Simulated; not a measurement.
## Al_i (6-fold void) in CsAlF4 (P-62m), charge +3

Wanted: the geometry of Al_i (6-fold void) at charge +3 in CsAlF4 (P-62m), and the states that it brings. We take a cell of 54 host atoms with 1 Al put in.

Calculated with an electronic-structure code; plane-wave PAW DFT, PBEsol; relaxation and single points of a defect supercell at fixed charge in a uniform background.

### Step 1. The starting structure

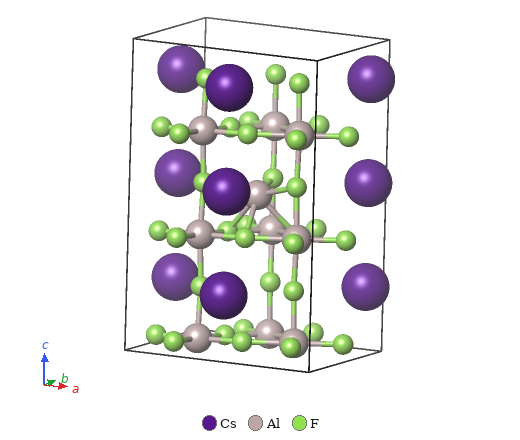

Start, viewed slightly off an axis; caesium purple, aluminium light grey, fluorine green.

The cell holds 55 atoms: 9 Cs, 10 Al and 36 F. Cell: a = 9.437 Å, b = 9.437 Å, c = 11.160 Å, α = 90.0°, β = 90.0°, γ = 120.0°. It derives from CsAlF4 (space group P-62m). Nearest the centre at fractional (0.000, 0.000, 0.794): Al55 at 0.00 Å, F51 at 2.04 Å, F43 at 2.04 Å, F44 at 2.04 Å, F47 at 2.04 Å, F46 at 2.04 Å, F54 at 2.04 Å, Al40 at 2.50 Å. The cell carries charge +3.

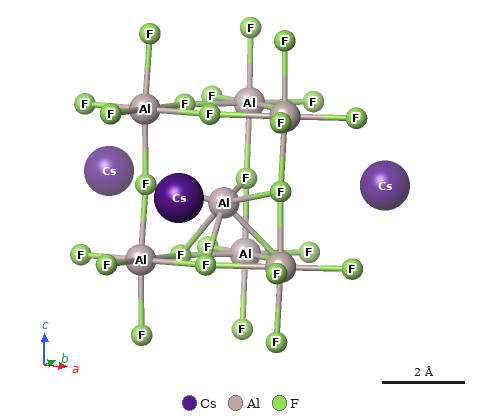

The atoms within 5 Å of the centre.

Coordinates:

```xyz
55
Lattice="9.4371 0.0000 0.0000 -4.7185 8.1727 0.0000 0.0000 0.0000 11.1602" Properties=species:S:1:pos:R:3 pbc="T T T"
Cs   -2.6840    4.6489    1.8600
Cs    2.0345    3.5238    1.8600
Cs    5.3681    0.0000    1.8600
Al    2.0646    0.0000    0.0000
Al    3.6862    6.3848    0.0000
Al   -1.0323    1.7880    0.0000
F     1.9888    0.0000    1.8600
F    -0.9944    1.7224    1.8600
F     3.2569    1.2958    0.0000
F    -3.9823    6.8976    0.0000
F     7.9647    0.0000    0.0000
F    -0.5063    3.4684    0.0000
F     4.2123    4.7043    0.0000
F     6.6865    2.1726    0.0000
F     3.7241    6.4504    1.8600
F     1.9679    6.0001    0.0000
F    -1.4617    6.8770    0.0000
F     0.7362    1.2751    0.0000
Cs   -2.6840    4.6489    5.5801
Cs    2.0345    3.5238    5.5801
Cs    5.3681    0.0000    5.5801
Al    2.0646    0.0000    3.7201
Al    3.6862    6.3848    3.7201
Al   -1.0323    1.7880    3.7201
F     1.9888    0.0000    5.5801
F    -0.9944    1.7224    5.5801
F     3.2569    1.2958    3.7201
F    -3.9823    6.8976    3.7201
F     7.9647    0.0000    3.7201
F    -0.5063    3.4684    3.7201
F     4.2123    4.7043    3.7201
F     6.6865    2.1726    3.7201
F     3.7241    6.4504    5.5801
F     1.9679    6.0001    3.7201
F    -1.4617    6.8770    3.7201
F     0.7362    1.2751    3.7201
Cs   -2.6840    4.6489    9.3002
Cs    2.0345    3.5238    9.3002
Cs    5.3681    0.0000    9.3002
Al    2.0646    0.0000    7.4401
Al    3.6862    6.3848    7.4401
Al   -1.0323    1.7880    7.4401
F     1.9888    0.0000    9.3002
F    -0.9944    1.7224    9.3002
F     3.2569    1.2958    7.4401
F    -3.9823    6.8976    7.4401
F     7.9647    0.0000    7.4401
F    -0.5063    3.4684    7.4401
F     4.2123    4.7043    7.4401
F     6.6865    2.1726    7.4401
F     3.7241    6.4504    9.3002
F     1.9679    6.0001    7.4401
F    -1.4617    6.8770    7.4401
F     0.7362    1.2751    7.4401
Al    0.0000    0.0000    8.8568
```

The host's dielectric constants go in as inputs: (2.16, 2.16, 2.23) for the electrons alone, (6.66, 6.66, 7.95) with the ions, computed on the host (DFPT, PBEsol).

The cell's shortest repeat is 9.4 Å.

### Step 2. Relaxing the atoms, PBEsol

Random displacements of about 0.05 Å break the site symmetry at the start, so that the relaxation can reach a distorted minimum if there is one. Forces are taken at one point at (¼, ¼, ¼). The cell holds 3 electrons fewer than the neutral one, with a uniform background that keeps it neutral on the whole.

Contents of qp3.relax/input.yaml:

```yaml
crystal:
  lattice:
    - [9.43705571, 3.0e-08, 0.0]
    - [-4.71852788, 8.17272997, 0.0]
    - [0.0, 0.0, 3.72006017]
  atoms:
    - { symbol: Cs, position: [0.0, 0.56882856, 0.5] }
    - { symbol: Cs, position: [0.43117144, 0.43117144, 0.5] }
    - { symbol: Cs, position: [0.56882856, 0.0, 0.5] }
    - { symbol: Al, position: [0.21877144, 0.0, 0.0] }
    - { symbol: Al, position: [0.78122856, 0.78122856, 0.0] }
    - { symbol: Al, position: [0.0, 0.21877144, 0.0] }
    - { symbol: F, position: [0.21074541, 0.0, 0.5] }
    - { symbol: F, position: [0.0, 0.21074541, 0.5] }
    - { symbol: F, position: [0.42438712, 0.15854644, 0.0] }
    - { symbol: F, position: [0.0, 0.84398054, 0.0] }
    - { symbol: F, position: [0.84398054, 0.0, 0.0] }
    - { symbol: F, position: [0.15854644, 0.42438712, 0.0] }
    - { symbol: F, position: [0.73415932, 0.57561288, 0.0] }
    - { symbol: F, position: [0.84145356, 0.26584068, 0.0] }
    - { symbol: F, position: [0.78925459, 0.78925459, 0.5] }
    - { symbol: F, position: [0.57561288, 0.73415932, 0.0] }
    - { symbol: F, position: [0.26584068, 0.84145356, 0.0] }
    - { symbol: F, position: [0.15601946, 0.15601946, 0.0] }
  supercell: [1, 1, 3]
  defects: [{ interstitial: { symbol: Al, position: [0.0, 0.0, 0.793605] } }]
total_charge: 3
basis:
  ecutwfc: 420
  xc_grid: 2
hamiltonian:
  xc: pbesol
  pseudopotentials: { kind: paw, paw: { folder: soft_1 }, xc_functional: pbe }
kpoints:
  mp_grid: { grid: [1, 1, 1], shift: [0.25, 0.25, 0.25] }
scf:
  occupations: { method: fixed }
  max_iter: 100
output:
  forces: true
  charged_corrections: { epsilon: [2.16, 2.16, 2.23], static_epsilon: [6.66, 6.66, 7.95] }
relax:
  f_tol: 0.02
  max_steps: 80
  random_displacement: { amplitude: 0.05, seed: 18 }
checkpoint:
  write: "../qp3.relax.run"
  compress: false
  write_wavefunctions: true
  write_every: 100000
```

Command:

```
$ dft run input.yaml --threads 4 --pin off --max-ram 7536MiB --backend cpu --events-out ev --progress --plain --runs-dir out
```

Numbers of over 12 decimals in the logs are rounded to 6 here.

Output:

```text
[... repeated set-up lines and file paths are left out, and long positions are rounded to six places ...]
Engine: dft, aarch64-unknown-linux-gnu
Pseudopotentials: kind: paw
Pseudopotential: Cs, paw, valence charge 9, recommended cutoff 420 eV (normal), soft_1/Cs.paw
Pseudopotential: Al, paw, valence charge 3, recommended cutoff 420 eV (normal), soft_1/Al.paw
Pseudopotential: F, paw, valence charge 7, recommended cutoff 420 eV (normal), soft_1/F.paw
Functional definition: PBEsol
  exchange = pbesol_x
  correlation = pbesol_c
Crystal: 55 atoms, lattice volume = 860.746 Å³
Basis set: ecut = 420 eV, 16861 PW (Γ), exchange–correlation on 128×128×150 points (8 copies of the dense FFT grid, shifted against one another)
Bands: 235, of which v1, the nominal top of the filled ones, is band 180 counted from 1 (179 counted from 0)
Symmetry: 1 space group operations
k-points: 1
Non-local potential: Cs, projectors of the file, l = 0: 3, l = 1: 2, l = 2: 2, l = 3: 2
Non-local potential: Al, projectors of the file, l = 0: 2, l = 1: 2, l = 2: 1
Non-local potential: F, projectors of the file, l = 0: 2, l = 1: 2, l = 2: 1
PAW form: soft (Blöchl's): semilocal exchange-correlation on the pseudo side does not see the compensation charge
PAW frozen core: Cs, regenerated for the run's functional, and the local potential with it (the file was generated under x = pbe(κ = 0.804, μ = 0.219515), c = pbe(β = 0.066725))
PAW frozen core: Al, regenerated for the run's functional, and the local potential with it (the file was generated under x = pbe(κ = 0.804, μ = 0.219515), c = pbe(β = 0.066725))
PAW frozen core: F, regenerated for the run's functional, and the local potential with it (the file was generated under x = pbe(κ = 0.804, μ = 0.219515), c = pbe(β = 0.066725))
PAW one-centre angular grid: Cs, 194 points (default); XC on 64 Gauss nodes
PAW one-centre angular grid: Al, 110 points (default); XC on 64 Gauss nodes
PAW one-centre angular grid: F, 110 points (default); XC on 64 Gauss nodes
Initial density: superposition of atomic densities (chi_scale 0.1, normalization cell, long waves kept (reshape's long-wave potential 0.75 eV rms))
Initial wavefunctions: pseudopotential atomic-orbital guess
Functional: x = pbesol(κ = 0.804, μ = 0.123457), c = pbesol(β = 0.046)
SCF iter   1: F=—  HF=-84464.988484 eV  |F-HF|=—  |Δ(HF+E_count)|=         —  Δρ=5.47e-2  dr2=8.82e1  ethr=3.10e-3  ⟨swp⟩=6.0  Hψ=767  notcnv=0  defer=51
preconditioner: auto → Resta (q_TF=auto, 2.359 Å⁻¹)  ε∞=3.5  [insulator: Δε(μ)=2.689 eV  Ē_g=14.668 eV  n_scr=200 (ndim 8)  ℏωp=23.4 eV  f_vac=0.053  ε∞_Penn≈3.5]
SCF iter   2: F=—  HF=-84440.666765 eV  |F-HF|=—  |Δ(HF+E_count)|=    2.43e1  Δρ=2.89e-2  dr2=3.08e1  ethr=3.10e-3  ⟨swp⟩=4.0  Hψ=605  notcnv=0  defer=52
SCF iter   3: F=—  HF=-84428.289647 eV  |F-HF|=—  |Δ(HF+E_count)|=    1.24e1  Δρ=3.18e-2  dr2=6.92e0  ethr=3.10e-3  ⟨swp⟩=5.0  Hψ=437  notcnv=0  defer=51
SCF iter   4: F=—  HF=-84425.923120 eV  |F-HF|=—  |Δ(HF+E_count)|=    2.37e0  Δρ=6.26e-3  dr2=4.35e-1  ethr=1.92e-3  ⟨swp⟩=3.0  Hψ=427  notcnv=0  defer=53
SCF iter   5: F=—  HF=-84425.864503 eV  |F-HF|=—  |Δ(HF+E_count)|=   5.86e-2  Δρ=3.53e-3  dr2=6.04e-2  ethr=1.21e-4  ⟨swp⟩=3.0  Hψ=382  notcnv=0  defer=53
SCF iter   6: F=—  HF=-84425.855660 eV  |F-HF|=—  |Δ(HF+E_count)|=   8.84e-3  Δρ=1.45e-3  dr2=1.20e-2  ethr=1.68e-5  ⟨swp⟩=3.0  Hψ=368  notcnv=0  defer=53
SCF iter   7: F=—  HF=-84425.854405 eV  |F-HF|=—  |Δ(HF+E_count)|=   1.26e-3  Δρ=2.49e-4  dr2=5.24e-4  ethr=3.33e-6  ⟨swp⟩=3.0  Hψ=362  notcnv=0  defer=53
SCF iter   8: F=—  HF=-84425.853598 eV  |F-HF|=—  |Δ(HF+E_count)|=   8.07e-4  Δρ=1.50e-4  dr2=1.22e-4  ethr=1.45e-7  ⟨swp⟩=2.0  Hψ=415  notcnv=0  defer=53
SCF iter   9: F=—  HF=-84425.853604 eV  |F-HF|=—  |Δ(HF+E_count)|=   6.28e-6  Δρ=4.31e-5  dr2=1.34e-5  ethr=3.39e-8  ⟨swp⟩=2.0  Hψ=364  notcnv=0  defer=53
SCF iter  10: F=-84425.853618 eV  HF=-84425.853618 eV  |F-HF|=7.89e-7  |Δ(HF+E_count)|=   1.35e-5  Δρ=1.08e-5  dr2=9.11e-7  ethr=2.78e-9  ⟨swp⟩=4.0  Hψ=693  notcnv=0
SCF 1 converged in 10 iterations: F = -84425.853618 eV  dr2 = 9.11e-7
  greatest PAW one-centre occupation: 0.931 electrons in one spin orbital (limit 2), on the F atom at site 45 (counted from 0), in its partial waves of l = 0
relax step   1: F+E_penalty+E_count = -84425.85361837 eV  Δ(F+E_penalty+E_count) = +0.000e0 eV  max|allowed force component| = 6.047e0 eV/Å  Δτ_max = 0.0000 Å  (10 SCF iters, dr2 threshold 1.00e-5 eV, accepted)
[... the SCF cycles and remarks between the steps are left out from here to the last step ...]
relax step   2: F+E_penalty+E_count = -84429.90187914 eV  Δ(F+E_penalty+E_count) = -4.048e0 eV  max|allowed force component| = 3.629e0 eV/Å  Δτ_max = 0.1959 Å  (6 SCF iters, dr2 threshold 1.00e-4 eV, accepted)
relax step   3: F+E_penalty+E_count = -84432.20407959 eV  Δ(F+E_penalty+E_count) = -2.302e0 eV  max|allowed force component| = 1.040e0 eV/Å  Δτ_max = 0.1583 Å  (7 SCF iters, dr2 threshold 1.00e-4 eV, accepted)
relax step   4: F+E_penalty+E_count = -84432.40236752 eV  Δ(F+E_penalty+E_count) = -1.983e-1 eV  max|allowed force component| = 8.565e-1 eV/Å  Δτ_max = 0.2000 Å  (6 SCF iters, dr2 threshold 8.90e-5 eV, accepted)
relax step   5: F+E_penalty+E_count = -84432.52638032 eV  Δ(F+E_penalty+E_count) = -1.240e-1 eV  max|allowed force component| = 1.948e-1 eV/Å  Δτ_max = 0.2000 Å  (6 SCF iters, dr2 threshold 6.03e-5 eV, accepted)
relax step   6: F+E_penalty+E_count = -84432.67666668 eV  Δ(F+E_penalty+E_count) = -1.503e-1 eV  max|allowed force component| = 4.860e-1 eV/Å  Δτ_max = 0.2000 Å  (7 SCF iters, dr2 threshold 2.37e-6 eV, accepted)
relax step   7: F+E_penalty+E_count = -84432.82074320 eV  Δ(F+E_penalty+E_count) = -1.441e-1 eV  max|allowed force component| = 2.455e-1 eV/Å  Δτ_max = 0.2000 Å  (7 SCF iters, dr2 threshold 1.48e-5 eV, accepted)
relax step   8: F+E_penalty+E_count = -84432.84323773 eV  Δ(F+E_penalty+E_count) = -2.249e-2 eV  max|allowed force component| = 2.573e-2 eV/Å  Δτ_max = 0.0738 Å  (5 SCF iters, dr2 threshold 1.54e-5 eV, accepted)
relax step   9: F+E_penalty+E_count = -84432.84595348 eV  Δ(F+E_penalty+E_count) = -2.716e-3 eV  max|allowed force component| = 8.753e-3 eV/Å  Δτ_max = 0.0373 Å  (7 SCF iters, accepted)
relax step  10: F+E_penalty+E_count = -84432.84630224 eV  Δ(F+E_penalty+E_count) = -3.488e-4 eV  max|allowed force component| = 2.128e-2 eV/Å  Δτ_max = 0.0222 Å  (7 SCF iters, accepted)
relax step  11: F+E_penalty+E_count = -84432.84650684 eV  Δ(F+E_penalty+E_count) = -2.046e-4 eV  max|allowed force component| = 2.257e-2 eV/Å  Δτ_max = 0.0075 Å  (6 SCF iters, accepted)
relax step  12: F+E_penalty+E_count = -84432.84674100 eV  Δ(F+E_penalty+E_count) = -2.342e-4 eV  max|allowed force component| = 1.649e-3 eV/Å  Δτ_max = 0.0069 Å  (5 SCF iters, dr2 threshold 5.09e-7 eV, accepted)
iter 1 solved again at ethr=4.97e-11 eV; its pass at ethr=3.10e-3 eV (dr2=1.79e-7 eV) is discarded
SCF iter   1: F=—  HF=-84432.848323 eV  |F-HF|=—  |Δ(HF+E_count)|=         —  Δρ=7.38e-6  dr2=2.24e-7  ethr=4.97e-11  ⟨swp⟩=2.0  Hψ=711  notcnv=0  defer=51
SCF iter   2: F=—  HF=-84432.846741 eV  |F-HF|=—  |Δ(HF+E_count)|=   1.58e-3  Δρ=4.63e-6  dr2=1.04e-7  ethr=4.97e-11  ⟨swp⟩=3.0  Hψ=493  notcnv=0  defer=51
SCF iter   3: F=-84432.846741 eV  HF=-84432.846741 eV  |F-HF|=1.17e-8  |Δ(HF+E_count)|=   1.76e-9  Δρ=2.53e-6  dr2=3.48e-8  ethr=2.78e-11  ⟨swp⟩=3.0  Hψ=586  notcnv=0
SCF 13 converged in 3 iterations: F = -84432.846741 eV  dr2 = 3.48e-8
relax step  13: F+E_penalty+E_count = -84432.84674101 eV  Δ(F+E_penalty+E_count) = -5.224e-9 eV  max|allowed force component| = 1.651e-3 eV/Å  Δτ_max = 0.0000 Å  (3 SCF iters, accepted)
NSCF: frozen V_eff on 1 k-points
the band table was solved once a step of the walk had ended and its energy, with any forces and stress, was formed, with the checks that follow a solve (1108 applications of the Hamiltonian). They found nothing against the state; [...]
SCF converged after 3 iterations
Free energy (F): -84432.846741 eV
Harris-Foulkes:  -84432.846741 eV  (|F-HF|=1.17e-8)
Internal energy: -84432.846741 eV  (E = F + TS)
E sigma→0 (E₀):  -84432.846741 eV
Fermi energy:    2.262992 eV
--- Per-component energies (eV) ---
  E_band       = -1802.301793
  E_kinetic    = 8689.675466
  E_local      = -30197.241897  (includes V_loc(G=0)·N_el)
  E_nonlocal   = 3453.716836
  E_hartree    = 12023.330860
  E_xc         = -4713.648188
  E_vxc        = -5063.840342  (∫ρ·V_xc dr)
  E_paw        = -56499.486024  (= ΣΔE_a)
  E_vpaw       = -2731.299591  (= ΣTr[D̂ρ^β])
  E_aug_tail   = 0.025257  (compensation charges beyond the density's cutoff)
  E_ewald      = -17192.235854
  E_core_change = 3.016802  (= ΣΔE_core)
  E_smearing   = -0.000000  (= −TS)
  E_closure    = -0.000000  (closes the sum)
  E_deformation_potential = 39.553511  (in the stress; not in F)
  Σ components = -84432.846741   (vs F -84432.846741, Δ=0.00e0)
--- Forces (eV/Å), atoms counted from 1 ---
  atom   1  Cs     0.00017036    -0.00008695    -0.00051154
  atom   2  Cs    -0.00052070    -0.00072746    -0.00045119
  [... 37 atoms left out ...]
  atom  40  Al    -0.00069138    -0.00042406     0.00046983
  atom  41  Al     0.00081675    -0.00073099     0.00024581
  atom  42  Al     0.00009170     0.00129330    -0.00015189
  atom  43  F     -0.00075082     0.00044657    -0.00027928
  atom  44  F      0.00057213     0.00024631    -0.00039754
  [... 1 atom left out ...]
  atom  46  F      0.00037394     0.00006608     0.00008455
  atom  47  F     -0.00031301    -0.00010125    -0.00009861
  [... 3 atoms left out ...]
  atom  51  F      0.00044440    -0.00153199    -0.00019469
  [... 2 atoms left out ...]
  atom  54  F     -0.00026179     0.00051722     0.00023409
  atom  55  Al     0.00129534     0.00032951     0.00024529
  max |Σ_I F_I| component: 9.09e-5 eV/Å
--- Charged-cell corrections in eV (Makov–Payne, q = +3.000 e, ε = [6.660, 6.660, 7.950]) ---
  F (periodic)     = -84432.846741  (uncorrected; the corrections below are reported, never added to it)
  E_corr1          = +2.736475  (monopole, q²α_M/2ε̄L, of the cell on which ε is isotropic)
  F Makov-Payne    = -84430.110266  (F + E_corr1; no measured alignment; for a localised charge, not one spread in a band: unchecked)
  no potential alignment in this run, which stands beside a crystal: run the host's input off dft write-host-input, and read the two finished runs by dft place-levels (neither reads a slab, a wire or a sheet, whose cell leaves a vacuum)
--- Band table (eV) ---
  k-point 0: bands = ["-21.6377", "-21.0066", "-20.9504", "-20.9330", [... 227 left out ...] "14.0818", "14.1941", "14.3202", "14.3704"]
--- Relaxed structure (13 steps of the walk, 13 accepted, 0 SCFs on fresh bases) ---
  F+E_penalty+E_count = -84432.84674101 eV   max|allowed force component| = 1.651e-3 eV/Å
  atoms:
    - { symbol: Cs, position: [0.003872, 0.570653, 0.173312] }
    - { symbol: Cs, position: [0.433013, 0.428984, 0.173298] }
    [... 37 atoms left out ...]
    - { symbol: Al, position: [0.219130, -9.844312930420557e-5, 0.652548] }
    - { symbol: Al, position: [0.772060, 0.755079, 0.650525] }
    - { symbol: Al, position: [0.016705, 0.244445, 0.650509] }
    - { symbol: F, position: [0.152450, 5.11823019424316e-5, 0.832672] }
    - { symbol: F, position: [0.036864, 0.216681, 0.832638] }
    [... 1 atom left out ...]
    - { symbol: F, position: [-0.005498, 0.845717, 0.657835] }
    - { symbol: F, position: [0.856786, -0.000108, 0.700465] }
    [... 3 atoms left out ...]
    - { symbol: F, position: [0.819860, 0.782936, 0.832600] }
    [... 2 atoms left out ...]
    - { symbol: F, position: [0.148599, 0.153935, 0.657677] }
    - { symbol: Al, position: [-0.035348, -0.000200, 0.832575] }
```

Run time: 1.9 min. Hardware: 4 threads of Arm Neoverse V1, shared host; peak memory 1.4 GiB; 7.4 min of CPU time.

The steps of the relaxation:

```csv
step,energy less that of the first step (eV),largest force component (eV/Å)
1,0.0000,6.0470
2,-4.0483,3.6291
3,-6.3505,1.0404
4,-6.5488,0.8565
5,-6.6728,0.1948
6,-6.8230,0.4860
7,-6.9671,0.2455
8,-6.9896,0.0257
9,-6.9923,0.0088
10,-6.9927,0.0213
11,-6.9929,0.0226
12,-6.9931,0.0016
13,-6.9931,0.0017
```

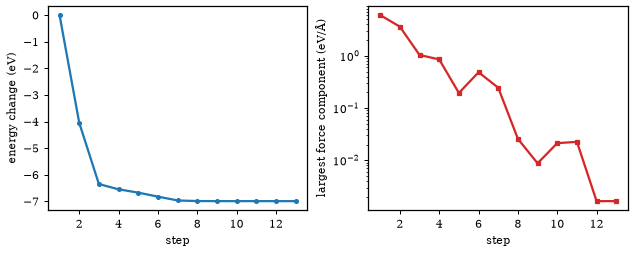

Energy and largest force along the relaxation.

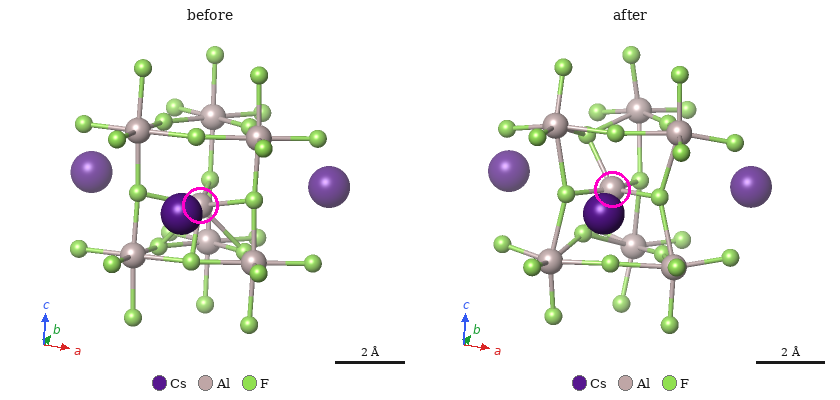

Before and after: the atoms that start within 5 Å of the centre. Al55, which moves most, is ringed if it is among them.

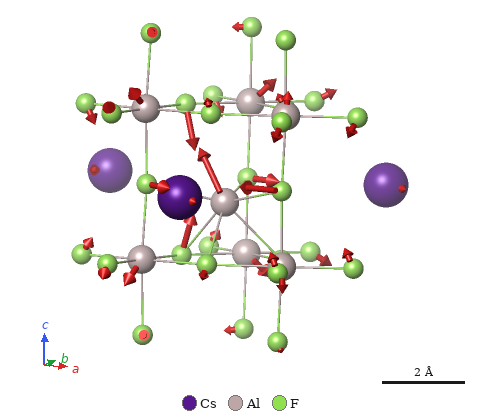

Displacements in the relaxation from the typed sites near the centre, exaggerated, the mean shift taken out; the longest in the cell stands for 0.54 Å.

The atoms that moved most (Å, from the sites as typed, ahead of the random displacement, the mean shift of all atoms taken out):

```csv
atom,dx,dy,dz,length
Al55,-0.324,0.000,0.435,0.542
F43,-0.542,0.002,-0.007,0.542
F11,0.130,0.000,-0.394,0.415
F47,0.130,0.001,0.377,0.399
F44,0.328,0.050,-0.008,0.332
F51,0.327,-0.050,-0.008,0.331
Al41,0.045,-0.212,-0.180,0.282
Al42,0.045,0.211,-0.180,0.281
```

The largest force component ends at 0.0017 eV/Å, within the tolerance of 0.02 eV/Å. The energy fell by 6.99 eV, counted from the randomly displaced start.

Neighbours of Al55 at the end:

```csv
atom,distance (Å)
F43,1.771
F47,1.792
F11,1.792
F44,1.805
F51,1.805
F46,2.531
F54,2.533
F10,2.533
F18,2.534
```

(Continued in part 2 of 2.)

[Logs are printed without paths, hosts, clocks, repeated set-up lines and the standing remarks that a program may print on its own settings, such as how far it seeks lower states.]

[Hosts, paths, dates, database ids (printed as entryN), source tags and the programs' standing remarks are cut or masked in the printed files.]

[A defect's name tells the site on which it was built; relaxed atoms can leave that site.]

[For some hosts the program warned that the k-mesh of the response run may be too coarse for force constants and the static dielectric constant; such warnings are not shown here.]
